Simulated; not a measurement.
# Bands of TiCo along high-symmetry lines by spin

TiCo (space group Pm3̄m, No. 221); a = 2.986 Å. Calculated with the PBEsol functional (a plane-wave cutoff of 420 eV and 14 × 14 × 14 k-points). The cell of 2 atoms carries a moment of 0.80 μB. Zero is the Fermi level, the same for both spins.

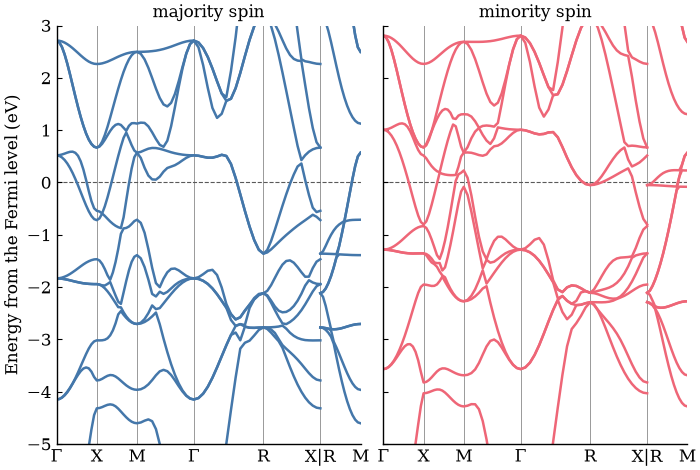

Two majority bands cross the Fermi level. Three minority bands cross the Fermi level. The bands are those of this one magnetic state; whether another order of the moments lies lower isn't tested here. The run says nothing on whether this crystal structure is the stable one.

Cost of the run (SCF, bands and DOS, PBEsol, spin-polarised, TiCo, 2 atoms, k-mesh 14×14×14, cutoff 420 eV, dense mesh 22×22×22): 19 s of wall time on 2 threads of AMD EPYC 7R43 (Zen 3), shared host.
